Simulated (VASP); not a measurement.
# Electron bands of Bi₂Te₃, by element

Tellurobismuthite (Bi₂Te₃) (space group R3̄m, No. 166), a = 4.386 Å and c = 30.497 Å. Calculated in VASP with the PBE functional (a plane-wave cutoff of 300 eV and 4 × 4 × 4 k-points). The size of the dots shows how much of each state lies on each element, as shares of the weight projected on atoms.

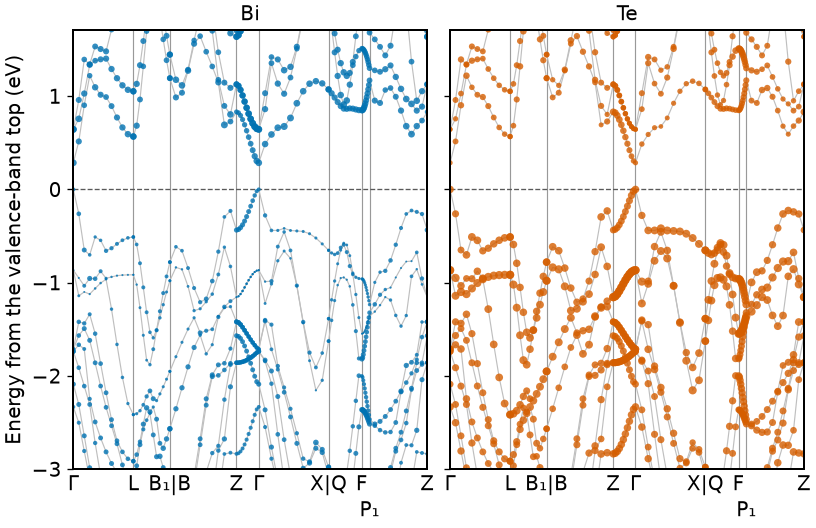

At the valence-band top, at Γ, 78 % of the weight lies on Te and 22 % on Bi. At the conduction-band bottom, at Γ, 63 % of the weight lies on Bi and 37 % on Te. Both band edges lie at Γ on this path. The smallest gap on the path, 0.29 eV, is a vertical one to within 0.01 eV. The run leaves out spin–orbit coupling, which for Bi and Te splits and shifts bands noticeably.
